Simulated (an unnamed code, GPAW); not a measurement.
# MoI2O2 (model structure) sheet: optical absorption, part 2 of 2

A sheet has no bulk dielectric constant, so the results for MoI2O2 (model structure) are given per area. The structure is a model built here, which may or may not match a known phase. The cell is first relaxed with the unnamed code.

GPAW 26.7.0; DFT, PBE, plane-wave PAW (GPAW data sets), scalar-relativistic, RPA, optical limit.

So far: The starting structure; Relaxation.

### Step 3. Ground state

The self-consistent density comes first; it also tells whether there is a gap, which decides the occupations and the need for a Drude term.

This step: DFT, PBE, plane-wave PAW (GPAW data sets), scalar-relativistic, ground state (GPAW 26.7.0).

The cell differs from the one that the last finished run ended in (c 34.355 → 21.345 Å).

gs.py reads:

```python
from ase import Atoms
from ase.dft.bandgap import bandgap
from gpaw import GPAW, PW, FermiDirac

atoms = Atoms(['I', 'I', 'Mo', 'O', 'O'],
              cell=[[3.801528766467, 0.000000000000, 0.000000000000],
                    [0.000000000000, 3.801528766467, 0.000000000000],
                    [0.000000000000, 0.000000000000, 21.345000750000]],
              scaled_positions=[[1.000000000000, 1.000000000000, 0.628373438000],
                                [0.000000000000, 0.000000000000, 0.371626562000],
                                [1.000000000000, 0.000000000000, 0.500000000000],
                                [0.500000000000, 0.000000000000, 0.500000000000],
                                [1.000000000000, 0.500000000000, 0.500000000000]],
              pbc=[True, True, False])
atoms.calc = GPAW(mode=PW(450), xc='PBE', kpts={'size': (6, 6, 1), 'gamma': True},
                  occupations=FermiDirac(0.05), maxiter=150, txt='gs.txt')
print('energy (eV)', atoms.get_potential_energy())
print('Fermi level (eV)', atoms.calc.get_fermi_level())
print('valence electrons', atoms.calc.get_number_of_electrons())
print('gap (eV)', bandgap(atoms.calc, output=None)[0])
print('direct gap (eV)', bandgap(atoms.calc, direct=True, output=None)[0])
atoms.calc.write('gs.gpw')
```

The run is started by

```
$ OMP_NUM_THREADS=1 python gs.py
```

Numbers of over 12 decimals in the logs are rounded to 6 here.

What it wrote:

```text
__  _  _
 | _ |_)|_||  |
 |__||  | ||/\| - 26.7.0

Versions:
  Python: 3.12.14
  ASE:    3.29.0
  Numpy:  2.5.5
  Scipy:  1.18.1
  Libxc:  7.0.0

Input parameters:
  mode=PW(ecut=450.000000),
  kpts=MonkhorstPack(size=(6, 6, 1), gamma=True),
  maxiter=150,
  occupations=Occupations(name='fermi-dirac', width=0.05, fixmagmom=False),
  xc=XC(name='PBE')

Diagonalizing LCAO Hamiltonian
Converting LCAO to pw mode
   .--------.
  /|        |
 * |        |
 | |        |
 | |        |
 | |        |
 | |        |
 | |        |
 | |        |
 | |        |
 | |        |
 | |        |
 I |        |
 | |        |
 |O|        |
 Mo|  O     |
 | |        |
 | |        |
 I |        |
 | |        |
 | |        |
 | |        |
 | |        |
 | |        |
 | |        |
 | |        |
 | .--------.
 |/        /
 *--------*

Atoms  # Å, Bohr magnetons
|   | symbol |        x |        y |         z |    initial magnetic moments |
| 0 |      I | 3.801529 | 3.801529 | 13.412632 | ( 0.0000,  0.0000,  0.0000) |
| 1 |      I | 0.000000 | 0.000000 |  7.932369 | ( 0.0000,  0.0000,  0.0000) |
| 2 |     Mo | 3.801529 | 0.000000 | 10.672500 | ( 0.0000,  0.0000,  0.0000) |
| 3 |      O | 1.900764 | 0.000000 | 10.672500 | ( 0.0000,  0.0000,  0.0000) |
| 4 |      O | 3.801529 | 1.900764 | 10.672500 | ( 0.0000,  0.0000,  0.0000) |

Unit cell  # Å
| periodic |        x |        y |         z |   lengths |    angles |
|      yes | 3.801529 | 0.000000 |  0.000000 |  3.801529 | 90.000000 |
|      yes | 0.000000 | 3.801529 |  0.000000 |  3.801529 | 90.000000 |
|       no | 0.000000 | 0.000000 | 21.345001 | 21.345001 | 90.000000 |

Number of symmetries: 16
Symmetry operations  # r_c * U_cc + t_c -> r_c
|    | kind |            matrix            |
|  0 |  E   |  1, 0, 0,  0, 1, 0,  0, 0, 1 |
|  1 |  σ   |  1, 0, 0,  0, 1, 0,  0, 0,-1 |
|  2 |  σ   |  1, 0, 0,  0,-1, 0,  0, 0, 1 |
|  3 |  C2  |  1, 0, 0,  0,-1, 0,  0, 0,-1 |
|  4 |  σ   |  0, 1, 0,  1, 0, 0,  0, 0, 1 |
|  5 |  C2  |  0, 1, 0,  1, 0, 0,  0, 0,-1 |
|  6 |  C4  |  0, 1, 0, -1, 0, 0,  0, 0, 1 |
|  7 |  S4  |  0, 1, 0, -1, 0, 0,  0, 0,-1 |
|  8 |  C4  |  0,-1, 0,  1, 0, 0,  0, 0, 1 |
|  9 |  S4  |  0,-1, 0,  1, 0, 0,  0, 0,-1 |
| 10 |  σ   |  0,-1, 0, -1, 0, 0,  0, 0, 1 |
| 11 |  C2  |  0,-1, 0, -1, 0, 0,  0, 0,-1 |
| 12 |  σ   | -1, 0, 0,  0, 1, 0,  0, 0, 1 |
| 13 |  C2  | -1, 0, 0,  0, 1, 0,  0, 0,-1 |
| 14 |  C2  | -1, 0, 0,  0,-1, 0,  0, 0, 1 |
| 15 |  i   | -1, 0, 0,  0,-1, 0,  0, 0,-1 |

BZ-sampling:
  Number of BZ points: 36
  Number of IBZ points: 10

  Monkhorst-Pack size: [6, 6, 1]
  Monkhorst-Pack shift: [0.083333, 0.083333, 0.0]

K-points  # in reciprocal-cell coordinates
|   |                                coordinates |     weight |
| 0 | (  0.00000000,   0.00000000,   0.00000000) | 0.02777778 |
| 1 | (  0.16666667,   0.00000000,   0.00000000) | 0.11111111 |
| 2 | (  0.16666667,   0.16666667,   0.00000000) | 0.11111111 |
| 3 | (  0.33333333,   0.00000000,   0.00000000) | 0.11111111 |
| 4 | (  0.33333333,   0.16666667,   0.00000000) | 0.22222222 |
| 5 | (  0.33333333,   0.33333333,   0.00000000) | 0.11111111 |
| 6 | (  0.50000000,   0.00000000,   0.00000000) | 0.05555556 |
| 7 | (  0.50000000,   0.16666667,   0.00000000) | 0.11111111 |
| 8 | (  0.50000000,   0.33333333,   0.00000000) | 0.11111111 |
| 9 | (  0.50000000,   0.50000000,   0.00000000) | 0.02777778 |

Plane wave coefficients: 6761
Cutoff: 450.000000 eV

Spin-components: 1 (collinear spins)
Bands:           28
Projectors:      26
Spin-degeneracy: 2
Datatype:        complex128

Parallelization:
  kpt:    1
  domain: 1
  band:   1

Density:
  Valence electrons: 40.0
  Components: 1
  Grid points: [ 20  20 105]
  Charge: 0.0  # |e|

Potential:
  Grid points: [ 20  20 105]

species:
  I:
    name:    Iodine
    id:
    Z:       53.0
    valence: 7
    core:    46
    charge:  0.0  # [|e|]
    compensation charges:
      type: gauss
      rc: 0.37  # [Å]
      lmax: 2
    cutoffs:
      filter: 2.06  # [Å]
      core: 2.90  # [Å]
    projectors
    | kind |    occ | energy [eV] | rcut [Å] |
    |   5s |  2.000 |     -17.382 |    1.164 |
    |   5p |  5.000 |      -7.088 |    1.164 |
    |    s |        |       9.829 |    1.164 |
    |    p |        |      20.123 |    1.164 |
    |    d |        |       0.000 |    1.164 |

    Using partial waves for I as LCAO basis

  Mo:
    name:    Molybdenum
    id:
    Z:       42.0
    valence: 14
    core:    28
    charge:  0.0  # [|e|]
    compensation charges:
      type: gauss
      rc: 0.38  # [Å]
      lmax: 2
    cutoffs:
      filter: 2.16  # [Å]
      core: 1.42  # [Å]
    projectors
    | kind |    occ | energy [eV] | rcut [Å] |
    |   4s |  2.000 |     -64.307 |    1.238 |
    |   5s |  1.000 |      -4.084 |    1.238 |
    |   4p |  6.000 |     -38.491 |    1.296 |
    |   5p |  0.000 |      -1.044 |    1.296 |
    |   4d |  5.000 |      -3.754 |    1.296 |
    |    d |        |      23.458 |    1.296 |

    Using partial waves for Mo as LCAO basis

  O:
    name:    Oxygen
    id:
    Z:       8.0
    valence: 6
    core:    2
    charge:  0.0  # [|e|]
    compensation charges:
      type: gauss
      rc: 0.21  # [Å]
      lmax: 2
    cutoffs:
      filter: 1.17  # [Å]
      core: 0.83  # [Å]
    projectors
    | kind |    occ | energy [eV] | rcut [Å] |
    |   2s |  2.000 |     -23.961 |    0.688 |
    |   2p |  4.000 |      -9.029 |    0.598 |
    |    s |        |       3.251 |    0.688 |
    |    p |        |      18.182 |    0.598 |
    |    d |        |       0.000 |    0.619 |

    Using partial waves for O as LCAO basis

Reference energy: -501297.368566  # eV

eigensolver:
  PPCG
  Converge bands: occupied
  niter=2

density mixing:
  MSR1-Mixer
  Pratt-step length: 0.05
  Maximum mixing coefficient: 0.75
  Old densities: 10
  SVD Regularization: 0.005
  Good broyden scale: 1.0
  Trust region scale: 1.0
  Backstep threshold: 4.0
  History deletion threshold: 6.0
  Fourier metric: weight=20.0, sigma=0.015

occupation numbers:
  Fermi-Dirac:
    width: 0.0500  # eV

poisson solver:
  ecut: 3600.000000  # eV

xc functional:
  name: PBE with 2 nearest neighbor stencil

convergence criteria:
- Maximum [total energy] change in last 3 cyles: 0.0005 eV / valence electron
- Maximum integral of absolute [dens]ity change: 0.0001 electrons / valence electron
- Maximum integral of absolute [eigenst]ate change: 4e-08 eV^2 / valence electron
maximum number of iterations: 150

SCF iterations
|iter     |      energy | eigst |  dens |
|iter:   1||  -35.659524 | +0.02 |       |
|iter:   2||  -32.948910 | -1.31 | -0.84 |
|iter:   3||  -28.825498 | -0.45 | -0.93 |
|iter:   4||  -28.851207 | -1.14 | -1.39 |
|iter:   5||  -28.557545 | -2.10 | -1.30 |
|iter:   6||  -28.500897 | -2.25 | -1.58 |
|iter:   7||  -28.488248 | -2.84 | -2.11 |
|iter:   8||  -28.487979c| -3.68 | -2.54 |
|iter:   9||  -28.488098c| -4.94 | -3.07 |
|iter:  10||  -28.488037c| -5.99 | -3.62 |
|iter:  11||  -28.487998c| -6.58 | -3.92 |
|iter:  12||  -28.488006c| -7.49c| -4.74c|

Converged in 12 steps
Energy contributions relative to reference atoms: (reference = -501297.368566)

Energy contributions:
  Kinetic:          -4.789885
  Coulomb:          -4.129245
  Zero:             -0.448498
  External:          0.000000
  Xc:              -19.112252
  Entropy:          -0.016252
  Spinorbit:         0.000000
  ----------------------------
  Free energy:     -28.496132
  Extrapolated:    -28.488006

dipole moment: (25.142724, -25.142655, 0.000194)  # |e|*Ang

Fermi level: -1.626
Eigenvalues  # (at kpt = [0.000, 0.000, 0.000])
| band index |      eig [eV] | occ [0-2] |
|          0 |       -64.465 |     2.000 |
|        ... |               |           |
|         13 |        -4.128 |     2.000 |
|         14 |        -4.128 |     2.000 |
|         15 |        -3.383 |     2.000 |
|         16 |        -3.383 |     2.000 |
|         17 |        -3.309 |     2.000 |
|         18 |        -2.602 |     2.000 |
|         19 |        -1.942 |     1.996 |
|         20 |        -1.942 |     1.996 |
|         21 |        -1.253 |     0.001 |
|         22 |        -1.253 |     0.001 |
|         23 |         0.132 |     0.000 |
|         24 |         1.501 |     0.000 |
|         25 |         3.114 |     0.000 |
|         26 |         3.204 |     0.000 |
|         27 |         3.862 |     0.000 |

No gap
No difference between direct/indirect transitions
vacuum-level: 3.645  # V

--- standard output ---
energy (eV) -28.488006
Fermi level (eV) -1.625803
valence electrons 40.0
gap (eV) 0.0
direct gap (eV) 0.0
```

Read-outs, printed or worked out from the files:

* energy: -28.49 eV
* Fermi energy: -1.626 eV
* electrons: 40

There are states at the Fermi level within the smearing, so the occupations stay smeared and the carriers get a Drude term.

### Step 4. Bands for the response

At the fixed density, many empty bands are solved on the mesh of the response, since the spectrum sums over them.

This step: DFT, PBE, plane-wave PAW (GPAW data sets), scalar-relativistic, bands at fixed density (GPAW 26.7.0).

nscf.py reads:

```python
from ase.dft.bandgap import bandgap
from gpaw import GPAW, FermiDirac

calc = GPAW('gs.gpw').fixed_density(kpts={'size': (18, 18, 1), 'gamma': True}, nbands=80, convergence={'bands': 74},
                                    occupations=FermiDirac(0.05), txt='nscf.txt')
print('gap (eV)', bandgap(calc, output=None)[0])
print('direct gap (eV)', bandgap(calc, direct=True, output=None)[0])
print('top band over the Fermi level (eV)', min(calc.get_eigenvalues(kpt=k)[73] for k in range(len(calc.get_ibz_k_points()))) - calc.get_fermi_level())
calc.write('full.gpw', mode='all')
```

The run is started by

```
$ OMP_NUM_THREADS=1 python nscf.py
```

What it wrote:

```text
Diagonalizing LCAO Hamiltonian
Converting LCAO to pw mode
convergence criteria:
- Maximum integral of absolute [eigenst]ate change: 4e-08 eV^2 / valence electron
maximum number of iterations: 150

SCF iterations
|iter     |      energy | eigst |  dens |
|iter:   1||             | +3.45 |       |
|iter:   2||             | +2.16 |       |
|iter:   3||             | +1.27 |       |
|iter:   4||             | +0.41 |       |
|iter:   5||             | -0.22 |       |
|iter:   6||             | -0.82 |       |
|iter:   7||             | -1.37 |       |
|iter:   8||             | -1.91 |       |
|iter:   9||             | -2.44 |       |
|iter:  10||             | -2.98 |       |
|iter:  11||             | -3.49 |       |
|iter:  12||             | -4.01 |       |
|iter:  13||             | -4.47 |       |
|iter:  14||             | -4.97 |       |
|iter:  15||             | -5.43 |       |
|iter:  16||             | -5.90 |       |
|iter:  17||             | -6.32 |       |
|iter:  18||             | -6.75 |       |
|iter:  19||             | -7.13 |       |
|iter:  20||             | -7.49c|       |
SCF steps: 20
  __  _  _
 | _ |_)|_||  |
 |__||  | ||/\| - 26.7.0

Versions:
  Python: 3.12.14
  ASE:    3.29.0
  Numpy:  2.5.5
  Scipy:  1.18.1
  Libxc:  7.0.0

Input parameters:
  mode=PW(ecut=450.000000),
  convergence={'bands': 74},
  gpts=array([ 20,  20, 105]),
  kpts=MonkhorstPack(size=(18, 18, 1), gamma=True),
  maxiter=150,
  nbands=80,
  occupations=Occupations(name='fermi-dirac', width=0.05, fixmagmom=False),
  parallel={},
  xc=XC(name='PBE')

--- standard output ---
gap (eV) 0.0
direct gap (eV) 0.0
top band over the Fermi level (eV) 18.697393
```

### Step 5. Dielectric function, RPA

Transitions between filled and empty bands, summed over the zone, give the optical response, so mesh, band count and broadening shape it.

The induced potential is part of this response.

This step: DFT, PBE, plane-wave PAW (GPAW data sets), scalar-relativistic, RPA, optical limit (GPAW 26.7.0).

df.py reads:

```python
from gpaw.response.df import DielectricFunction

df = DielectricFunction('full.gpw', frequencies={'type': 'nonlinear', 'domega0': 0.03, 'omega2': 8},
                        ecut=80,
                        eta=0.2,
                        nbands=74,
                        truncation='2D',
                        rate=0.05,
                        txt='df.txt')
for direction in ['x', 'y', 'z']:
    df.get_polarizability(xc='RPA', direction=direction, filename=f'df_{direction}.csv')
```

The run is started by

```
$ OMP_NUM_THREADS=1 python df.py
```

What it wrote:

```text
Using integrator: PointIntegrator
NonLinearFrequencyDescriptor(from 0.000 to 83.625 eV, 524 points)
Nonperiodic BCs:  [False False  True]
Using integrator: PointIntegrator
NonLinearFrequencyDescriptor(from 0.000 to 83.625 eV, 524 points)
Nonperiodic BCs:  [False False  True]
Using integrator: PointIntegrator

Calculating chi0 body with:
    Ground state adapter containing:
    Number of spins: 1
    Number of kpoints: 324
    Number of irreducible kpoints: 55
    Number of completely occupied states: 18
    Number of partially occupied states: 23

    Linear response parametrization:
    q_c: [0.0, 0.0, 0.0]
    Number of frequency points: 524
    Planewave cutoff: 80.0
    Number of bands: 74
    Number of planewaves: 491
    Broadening (eta): 0.2

Integrating chi0 body.

Symmetries of q_c:
    Direct symmetries (Uq -> q): 16
    Indirect symmetries (TUq -> q): 0
In total 16 allowed symmetries.

55 groups of equivalent kpoints. 83.024691% reduction.

Integral kind: spectral function

Calculating chi0 optical extensions with:
    Ground state adapter containing:
    Number of spins: 1
    Number of kpoints: 324
    Number of irreducible kpoints: 55
    Number of completely occupied states: 18
    Number of partially occupied states: 23

    Linear response parametrization:
    Number of frequency points: 524
    Planewave cutoff: 80.0
    Number of bands: 74
    Number of planewaves: 491
    Broadening (eta): 0.2
Integrating chi0 head and wings.

Symmetries of q_c:
    Direct symmetries (Uq -> q): 16
    Indirect symmetries (TUq -> q): 0
In total 16 allowed symmetries.

55 groups of equivalent kpoints. 83.024691% reduction.

Integral kind: spectral function wings

Calculating drude chi0 with:
    Number of frequency points:524
    Plasma frequency decay rate: 0.05 eV

    Ground state adapter containing:
    Number of spins: 1
    Number of kpoints: 324
    Number of irreducible kpoints: 55
    Number of completely occupied states: 18
    Number of partially occupied states: 23

Symmetries of q_c:
    Direct symmetries (Uq -> q): 16
    Indirect symmetries (TUq -> q): 0
In total 16 allowed symmetries.

55 groups of equivalent kpoints. 83.024691% reduction.

Integral kind: intraband
Plasma frequency:
[[1.32+0.j 0.  +0.j 0.  +0.j]
 [0.  +0.j 1.32+0.j 0.  +0.j]
 [0.  +0.j 0.  +0.j 0.  -0.j]]
```

This step gave:

```
strongest absorbance peak : 1.316 eV
peak absorbance           : 14.97 %
```

The absorbance of the free sheet, E ∥ x or y has structure finer than the step of the table below, so its rows give means over 2 eV, whole bins alone (the curve runs from 0.305 to 18.6 eV). Peaks (eV: height): 1.3: 15.0, 9.2: 11.6, 15.1: 9.86.

The absorbance of the free sheet, E ∥ x or y by photon energy; means over each step:

```csv
photon energy (eV),"absorbance of the free sheet, E ∥ x or y (%)"
2,6.84
4,3.58
6,4.28
8,8.98
10,10.4
12,7.05
14,8.46
16,8.21
```

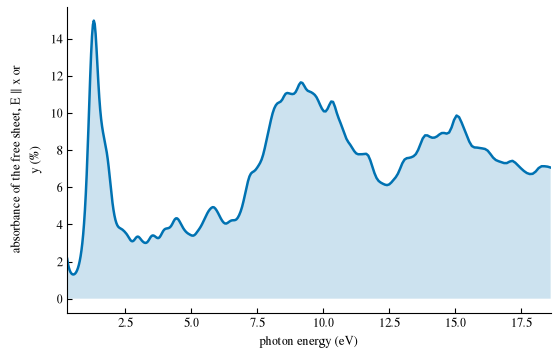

Absorbance of the free sheet, E ∥ x or y against photon energy.

The Im polarisability per area has structure finer than the step of the table below, so its rows give means over 1 eV, whole bins alone (the curve runs from 0.305 to 18.6 eV). Peaks (eV: height): E ∥ x or y 1.3: 21.4; E ∥ z 7.4: 0.370.

The Im polarisability per area by photon energy; means over each step:

```csv
photon energy (eV),E ∥ x or y (Å),E ∥ z (Å)
1,10.8,0.00611
2,5.65,0.0216
3,1.76,0.0118
4,1.51,0.0237
5,1.22,0.0308
6,1.23,0.0755
7,1.30,0.283
8,1.99,0.236
9,2.22,0.211
10,1.86,0.294
11,1.34,0.325
12,0.964,0.345
13,0.922,0.489
14,1.06,0.614
15,1.07,0.594
16,0.862,0.615
17,0.732,0.798
18,0.650,0.944
```

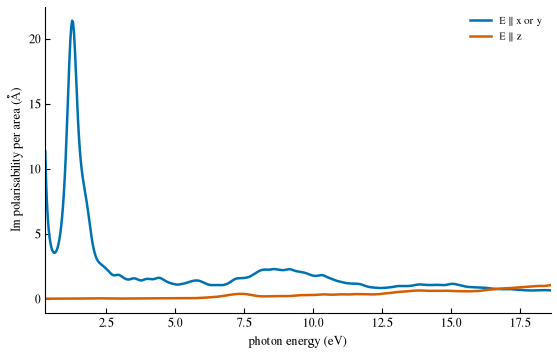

Im polarisability per area against photon energy.

The Re polarisability per area by photon energy:

```csv
photon energy (eV),E ∥ x or y (Å),E ∥ z (Å)
1,13.2,0.557
2,-4.63,0.559
3,-0.694,0.567
4,0.264,0.600
5,0.366,0.630
6,0.460,0.731
7,1.18,0.768
8,1.06,0.527
9,0.211,0.639
10,-0.396,0.668
11,-0.629,0.651
12,-0.538,0.657
13,-0.163,0.755
14,-0.269,0.601
15,-0.373,0.540
16,-0.535,0.639
17,-0.520,0.613
18,-0.494,0.534
```

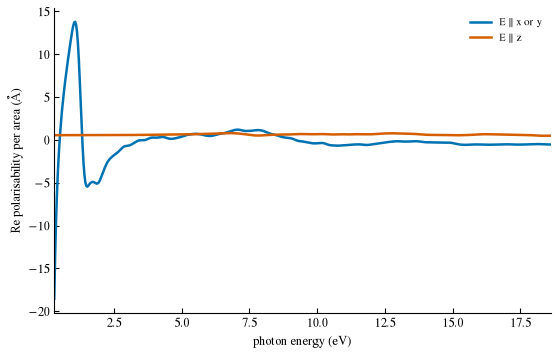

Re polarisability per area, plotted against photon energy.

### Step 6. Outcome

| Property | Result |
| --- | --- |
| strongest absorbance peak | 1.32 eV |
| peak absorbance | 15.0 % |

**Reading.** At this level (PBE, RPA) the MoI2O2 sheet is metallic or nearly so and absorbs 3.9 % of green light at normal incidence. In the base run the highest peak of the absorbance, the carriers’ rise at the lowest energies apart, is 15.0 % of normally incident light, at 1.32 eV (E ∥ x, up to 19 eV). The carriers' damping of 0.05 eV is typed, not computed; it shapes the response at the lowest energies. The run has no spin polarisation; magnetic order or correlation, untested here, could change the spectrum. Spin-orbit coupling is left out although heavy atoms are present. The sum runs over mesh points, so small or evenly spaced maxima can still be ripples of the mesh. The curves end at 19 eV, about where the summed bands run out. GPAW gives the polarisability directly, with the Coulomb interaction cut off across the sheet. In this version of GPAW the matrix elements of the optical limit are incomplete, which can lower ε − 1 by up to a tenth where first-row anions or d states rule, and shift it by more in d metals. GPAW's carrier term has the form −ωp²/(ω + i·rate)², which damps like twice the rate and fails at low energy, so the curves leave the lowest energies out.

[Machine, clock and banner lines and Python warnings are left out of the logs.]

[Logs are printed without paths, hosts, clocks, repeated set-up lines and the standing remarks that a program may print on its own settings, such as how far it seeks lower states.]

[Hosts, paths, dates, database ids (printed as entryN), source tags and the programs' standing remarks are cut or masked in the printed files.]
